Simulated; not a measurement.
**Run report: Al₂SiH₃OF, molecular dynamics (part 1 of 2)**

The run: molecular dynamics of Al₂SiH₃OF. Method and program: RKS r2SCAN/6-31G*.

The geometry comes from this level: PBE0-D4/def2-TZVP. Figures and captions count atoms from 1; the log counts them from 0 in places.

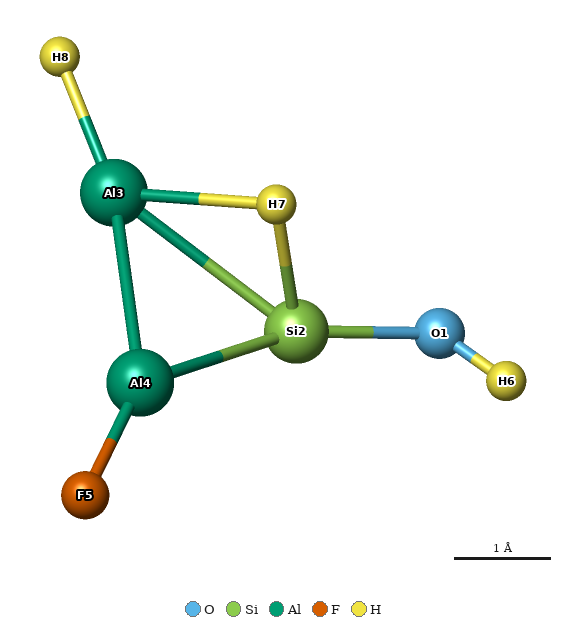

*The structure as given in the input (ball-and-stick view, seen at a tilt; atoms are numbered from 1 in the order of the input). Sticks mark near contacts.*

Bond lengths as drawn: Al–Al 2.54 Å, Al–F 1.65 Å, Al–H 1.60 to 1.91 Å, Al–Si 2.38 to 2.39 Å, H–O 0.96 Å, H–Si 1.65 Å and O–Si 1.65 Å.

Input file
```yaml
crystal:
  periodic: [false, false, false]
  atoms:
    - {symbol: O, position_ang: [0.120698, 0.979350, 2.218830]}
    - {symbol: Si, position_ang: [-0.199993, 0.428553, 0.698931]}
    - {symbol: Al, position_ang: [-0.348946, -1.667302, -0.440776]}
    - {symbol: Al, position_ang: [-0.283066, 0.544665, -1.678535]}
    - {symbol: F, position_ang: [-0.572229, 1.517549, -2.983406]}
    - {symbol: H, position_ang: [0.500093, 1.857061, 2.307721]}
    - {symbol: H, position_ang: [1.044950, -0.474101, 0.090034]}
    - {symbol: H, position_ang: [-0.169408, -3.242875, -0.268499]}
basis:
  gaussian: {orbitals: "6-31G*"}
hamiltonian: {xc: {name: r2SCAN}}
md: {timestep: 0.5 fs, n_steps: 20, ensemble: nvt_langevin, temperature: 1000, initial_velocities: maxwell_boltzmann, friction: 0.01, seed: 557}
```

Run on 2 threads of Arm Neoverse V1, 23 GiB of memory available, shared host.

Launch command:
```bash
dft run in.yaml --threads 2 --pin off --events-out ev --progress --plain --max-ram 4352MiB
```

The program's output
```
Functional definition: r2SCAN
  name "r2SCAN"
  cite "Furness, Kaplan, Ning, Perdew & Sun, J. Phys. Chem. Lett. 11, 8208 (2020) doi:10.1021/acs.jpclett.0c02405"
  cite "Furness, Kaplan, Ning, Perdew & Sun, J. Phys. Chem. Lett. 11, 9248 (2020) doi:10.1021/acs.jpclett.0c03077"
  parent r2scan
  parameter k0 = 0.174
  parameter k1 = 0.065
  parameter a1 = 4.9479
  exchange = r2scan_x(k0 = k0, k1 = k1, a1 = a1)
  correlation = r2scan_c
1005 factors; their error is unknown
mean field evaluation 1: about -25873.5271 eV, gradient 6.1e1 eV
mean field evaluation 2: about -25832.4132 eV, gradient 1.5e2 eV
mean field evaluation 4: about -25879.8344 eV, gradient 1.4e1 eV
mean field evaluation 8: about -25880.3502 eV, gradient 2.8e-1 eV
mean field evaluation 16: about -25880.2922 eV, gradient 2.1e-4 eV
mean field -25880.29224543 eV, -951.0831977274 hartree, gradient 2.7e-5 eV, S^2 0.000000; 0 other end points of the search recorded, 0 dependent functions left out
the calculation of the forces begins
reference -25880.29226177 eV, -951.0831983279 hartree; 30, 30 occupied and 63, 63 virtual orbitals, 1005 factors
md step     0: t =     0.00 fs  T =   875.0 K  F+E_penalty+E_count = -25880.29224543 eV  E_kin = 0.904820 eV  (28 SCF iters)
these checks for a lower state are left out or cut short: starts, cluster_reference, orbital_swaps, neighbouring_geometries, increment
1005 factors; their error is unknown
mean field -25880.27691463 eV, -951.0826343308 hartree, gradient 9.1e-6 eV, S^2 0.000000; 0 other end points of the search recorded, 0 dependent functions left out
[... from here on the field's lines of each further geometry are left out, up to the last ...]
md step     1: t =     0.50 fs  T =   808.2 K  F+E_penalty+E_count = -25880.27691463 eV  E_kin = 0.835726 eV  (32 SCF iters)
md step     2: t =     1.00 fs  T =   751.6 K  F+E_penalty+E_count = -25880.24720691 eV  E_kin = 0.777222 eV  (32 SCF iters)
md step     3: t =     1.50 fs  T =   710.5 K  F+E_penalty+E_count = -25880.21154309 eV  E_kin = 0.734682 eV  (32 SCF iters)
md step     4: t =     2.00 fs  T =   726.6 K  F+E_penalty+E_count = -25880.17558910 eV  E_kin = 0.751360 eV  (30 SCF iters)
md step     5: t =     2.50 fs  T =   706.7 K  F+E_penalty+E_count = -25880.14051394 eV  E_kin = 0.730766 eV  (32 SCF iters)
md step     6: t =     3.00 fs  T =   706.8 K  F+E_penalty+E_count = -25880.10641908 eV  E_kin = 0.730879 eV  (32 SCF iters)
md step     7: t =     3.50 fs  T =   667.8 K  F+E_penalty+E_count = -25880.07267849 eV  E_kin = 0.690534 eV  (32 SCF iters)
md step     8: t =     4.00 fs  T =   631.6 K  F+E_penalty+E_count = -25880.03703428 eV  E_kin = 0.653174 eV  (31 SCF iters)
md step     9: t =     4.50 fs  T =   614.3 K  F+E_penalty+E_count = -25880.00006350 eV  E_kin = 0.635209 eV  (32 SCF iters)
md step    10: t =     5.00 fs  T =   647.6 K  F+E_penalty+E_count = -25879.96515099 eV  E_kin = 0.669667 eV  (32 SCF iters)
md step    11: t =     5.50 fs  T =   584.3 K  F+E_penalty+E_count = -25879.93581593 eV  E_kin = 0.604182 eV  (32 SCF iters)
md step    12: t =     6.00 fs  T =   569.7 K  F+E_penalty+E_count = -25879.91673791 eV  E_kin = 0.589082 eV  (31 SCF iters)
md step    13: t =     6.50 fs  T =   623.9 K  F+E_penalty+E_count = -25879.91026821 eV  E_kin = 0.645168 eV  (31 SCF iters)
md step    14: t =     7.00 fs  T =   627.8 K  F+E_penalty+E_count = -25879.91571339 eV  E_kin = 0.649177 eV  (32 SCF iters)
md step    15: t =     7.50 fs  T =   608.9 K  F+E_penalty+E_count = -25879.92768527 eV  E_kin = 0.629703 eV  (32 SCF iters)
md step    16: t =     8.00 fs  T =   564.9 K  F+E_penalty+E_count = -25879.94170095 eV  E_kin = 0.584173 eV  (32 SCF iters)
md step    17: t =     8.50 fs  T =   572.6 K  F+E_penalty+E_count = -25879.95596244 eV  E_kin = 0.592069 eV  (30 SCF iters)
md step    18: t =     9.00 fs  T =   589.9 K  F+E_penalty+E_count = -25879.97075039 eV  E_kin = 0.609962 eV  (31 SCF iters)
md step    19: t =     9.50 fs  T =   559.4 K  F+E_penalty+E_count = -25879.98364659 eV  E_kin = 0.578502 eV  (32 SCF iters)
the calculation of the forces begins
reference -25879.98927451 eV, -951.0720637513 hartree; 30, 30 occupied and 63, 63 virtual orbitals, 1005 factors
1005 factors; their error is unknown
mean field evaluation 192: about -25879.9893 eV, gradient 3.8e-3 eV
mean field -25879.98925823 eV, -951.0720631533 hartree, gradient 8.8e-6 eV, S^2 0.000000; 1 other end points of the search recorded, 0 dependent functions left out
the calculation of the forces begins
reference -25879.98927451 eV, -951.0720637513 hartree; 30, 30 occupied and 63, 63 virtual orbitals, 1005 factors
md step    20: t =    10.00 fs  T =   549.3 K  F+E_penalty+E_count = -25879.98925823 eV  E_kin = 0.568050 eV  (31 SCF iters)
```

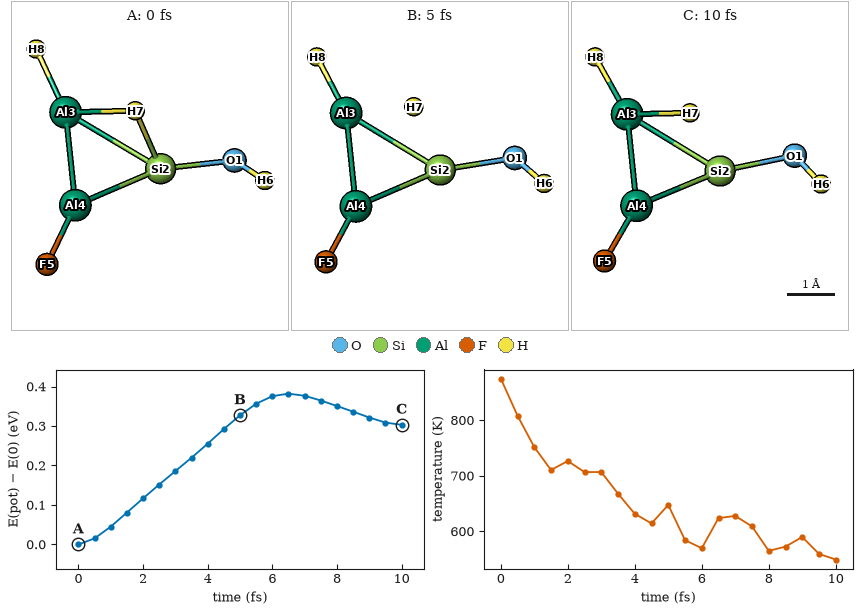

*Frames of the molecular dynamics (ball-and-stick, seen at a tilt) above the curves, on which the letters mark them.*

The trajectory kept here has 21 frames over 10 fs. The temperature starts at 875 K, ranges from 549 to 875 K and averages 591 K over the second half. The potential energy ends 0.303 eV above its first value. After an unweighted best fit of the last frame on the first, the root-mean-square displacement is 0.15 Å, and H7 has moved furthest (0.26 Å).

```
Total energy: -25879.98927451 eV, -951.0720637513 hartree
Atom 0 at     0.236826     0.899273     2.233524 Å, force    -0.278027     0.334104    -0.354336 eV/Å
Atom 1 at    -0.232661     0.448246     0.682706 Å, force     0.981053    -0.357157     0.222863 eV/Å
Atom 2 at    -0.337434    -1.600385    -0.462380 Å, force    -0.437135    -1.125037     0.078032 eV/Å
Atom 3 at    -0.278806     0.574656    -1.686782 Å, force     0.437197    -1.444461     1.801789 eV/Å
Atom 4 at    -0.615121     1.418356    -2.987835 Å, force    -0.494398     1.555763    -2.170017 eV/Å
Atom 5 at     0.448220     1.848426     2.232793 Å, force     0.127466    -0.014608     0.254158 eV/Å
Atom 6 at     1.133030    -0.435435    -0.157733 Å, force    -0.638149     0.328129     0.379821 eV/Å
Atom 7 at    -0.522277    -3.237589    -0.166806 Å, force     0.301993     0.723268    -0.212309 eV/Å
Dipole moment:     0.101249     0.298251     0.113732 e Å
```

Trajectory as extended XYZ (Å, eV, eV/Å), 21 frames, from step=0 to step=20
```
8
Properties=species:S:1:pos:R:3:forces:R:3 step=0 time_fs=0.0 energy=-25880.29225 temperature=875.0
O     0.1207    0.9794    2.2188   -0.0678  -0.2167   0.5885
Si   -0.2000    0.4286    0.6989   -0.1441  -0.1263  -0.5173
Al   -0.3489   -1.6673   -0.4408   -0.0339   0.0761  -0.0697
Al   -0.2831    0.5447   -1.6785    0.1438  -0.1902   0.2197
F    -0.5722    1.5175   -2.9834   -0.0952   0.1697  -0.2174
H     0.5001    1.8571    2.3077    0.1820   0.3935  -0.0095
H     1.0450   -0.4741    0.0900   -0.0039  -0.0030  -0.0282
H    -0.1694   -3.2429   -0.2685    0.0190  -0.1031   0.0340
8
Properties=species:S:1:pos:R:3:forces:R:3 step=1 time_fs=0.5 energy=-25880.27691 temperature=808.2
O     0.1252    0.9765    2.2217   -0.3060  -0.7331   0.4262
Si   -0.2016    0.4294    0.6975    0.0492  -0.1843  -0.4397
Al   -0.3475   -1.6652   -0.4408   -0.0187   0.3103  -0.0880
Al   -0.2837    0.5480   -1.6802    0.1976  -0.3773   0.4340
F    -0.5750    1.5104   -2.9808   -0.1419   0.3431  -0.4409
H     0.4923    1.8493    2.3051    0.3900   0.8951   0.0521
H     1.0721   -0.4750    0.0805   -0.2167   0.0675   0.0038
H    -0.1894   -3.2259   -0.2656    0.0466  -0.3212   0.0524
8
Properties=species:S:1:pos:R:3:forces:R:3 step=2 time_fs=1.0 energy=-25880.24721 temperature=751.6
O     0.1299    0.9740    2.2244   -0.5023  -1.1816   0.2802
Si   -0.2031    0.4305    0.6961    0.2196  -0.2300  -0.3609
Al   -0.3460   -1.6631   -0.4413   -0.0059   0.5413  -0.1088
Al   -0.2843    0.5514   -1.6818    0.2511  -0.5656   0.6512
F    -0.5776    1.5037   -2.9782   -0.1901   0.5170  -0.6682
H     0.4843    1.8439    2.3033    0.5573   1.3271   0.1002
H     1.0967   -0.4773    0.0688   -0.3990   0.1279   0.0346
H    -0.2088   -3.2100   -0.2628    0.0694  -0.5361   0.0718
8
Properties=species:S:1:pos:R:3:forces:R:3 step=3 time_fs=1.5 energy=-25880.21154 temperature=710.5
O     0.1347    0.9716    2.2269   -0.6034  -1.4220   0.1711
Si   -0.2045    0.4320    0.6949    0.3650  -0.2708  -0.2945
Al   -0.3447   -1.6611   -0.4424    0.0067   0.7667  -0.1290
Al   -0.2850    0.5548   -1.6835    0.3059  -0.7525   0.8732
F    -0.5798    1.4972   -2.9762   -0.2397   0.6903  -0.8979
H     0.4773    1.8425    2.3014    0.6323   1.5545   0.1243
H     1.1191   -0.4804    0.0566   -0.5540   0.1773   0.0610
H    -0.2282   -3.1953   -0.2611    0.0872  -0.7434   0.0917
8
Properties=species:S:1:pos:R:3:forces:R:3 step=4 time_fs=2.0 energy=-25880.17559 temperature=726.6
O     0.1395    0.9690    2.2292   -0.5905  -1.3816   0.1029
Si   -0.2060    0.4338    0.6937    0.4915  -0.3064  -0.2365
Al   -0.3438   -1.6590   -0.4434    0.0218   0.9811  -0.1503
Al   -0.2860    0.5585   -1.6853    0.3627  -0.9462   1.1058
F    -0.5817    1.4904   -2.9746   -0.2919   0.8687  -1.1380
H     0.4716    1.8456    2.2993    0.5957   1.5047   0.1210
H     1.1400   -0.4838    0.0438   -0.6890   0.2175   0.0837
H    -0.2473   -3.1818   -0.2595    0.0997  -0.9379   0.1115
8
Properties=species:S:1:pos:R:3:forces:R:3 step=5 time_fs=2.5 energy=-25880.14051 temperature=706.7
O     0.1443    0.9658    2.2312   -0.4896  -1.0971   0.0653
Si   -0.2077    0.4356    0.6924    0.5996  -0.3336  -0.1809
Al   -0.3432   -1.6568   -0.4443    0.0382   1.1688  -0.1732
Al   -0.2870    0.5622   -1.6868    0.4199  -1.1438   1.3444
F    -0.5835    1.4835   -2.9730   -0.3462   1.0511  -1.3874
H     0.4670    1.8521    2.2968    0.4731   1.2143   0.0981
H     1.1587   -0.4868    0.0300   -0.8018   0.2490   0.1039
H    -0.2663   -3.1700   -0.2576    0.1068  -1.1087   0.1297
8
Properties=species:S:1:pos:R:3:forces:R:3 step=6 time_fs=3.0 energy=-25880.10642 temperature=706.8
O     0.1493    0.9620    2.2327   -0.3421  -0.6528   0.0461
Si   -0.2096    0.4374    0.6908    0.6908  -0.3567  -0.1281
Al   -0.3429   -1.6544   -0.4452    0.0564   1.2986  -0.1921
Al   -0.2878    0.5657   -1.6881    0.4760  -1.3338   1.5763
F    -0.5856    1.4766   -2.9716   -0.4009   1.2282  -1.6340
H     0.4642    1.8606    2.2927    0.3063   0.7706   0.0692
H     1.1751   -0.4892    0.0171   -0.8948   0.2717   0.1201
H    -0.2850   -3.1611   -0.2559    0.1081  -1.2257   0.1424
```

The run behind this (8 atoms in its input) needed 82 s on 2 threads of Arm Neoverse V1. The machine was shared with other jobs. The program was a development build.
